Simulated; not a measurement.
# X-ray emission from the valence band of MgCl₂

MgCl₂, tetragonal, space group P4̄m2 (No. 115); a = 3.933 Å and c = 5.664 Å. Calculated with the LDA functional (a plane-wave cutoff of 420 eV and 8 × 8 × 6 k-points); the density of states was taken on 10 × 10 × 8 k-points. Each emission line was made from the density of states around the emitting atom, broadened by 0.8 eV (Gaussian, full width), by the core hole's lifetime and by 0.08 eV more for each eV of depth, for the lifetime of the hole that is left in the band, without transition matrix elements; energies count from the valence-band top, not from the core level.

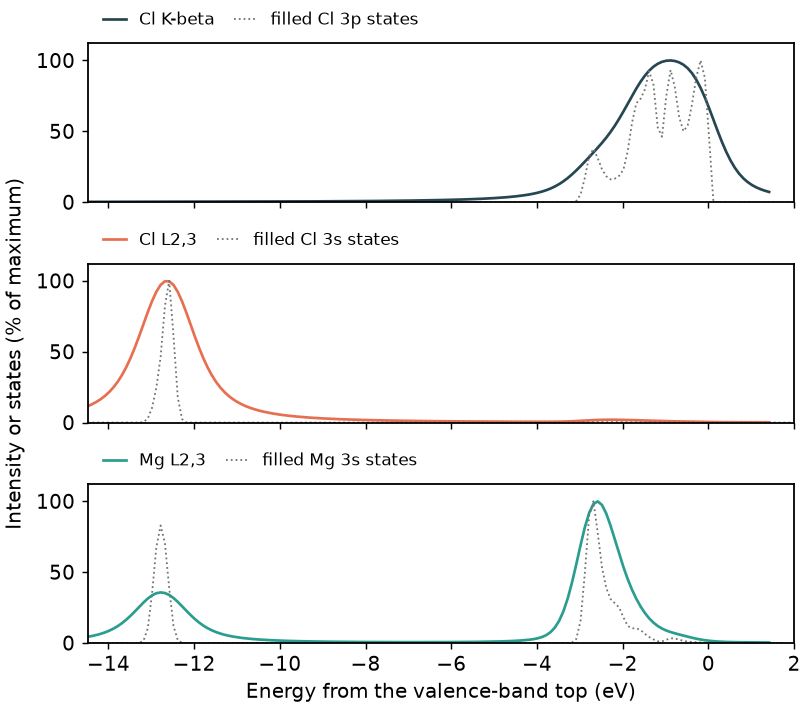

Maxima of at least 15 % of a line's height: Cl K-beta at −0.9 eV; Cl L2,3 at −12.7 eV; Mg L2,3 at −12.8 eV (36 %) and −2.6 eV (100 %). Each line shows only some of the states around its own atom: Cl K-beta the p states of Cl; Cl L2,3 the s and d states of Cl (this run's projection holds Cl 3s alone); Mg L2,3 the s and d states of Mg (this run's projection holds Mg 3s alone).

MgCl₂ normally takes another structure (R3̄m).

Run time: 5.6 s on 4 threads of Intel Xeon Platinum 8488C (Sapphire Rapids), shared host (SCF, fields at the nuclei and DOS, LDA, MgCl2, 3 atoms, k-mesh 8×8×6, cutoff 420 eV, dense mesh 10×10×8).
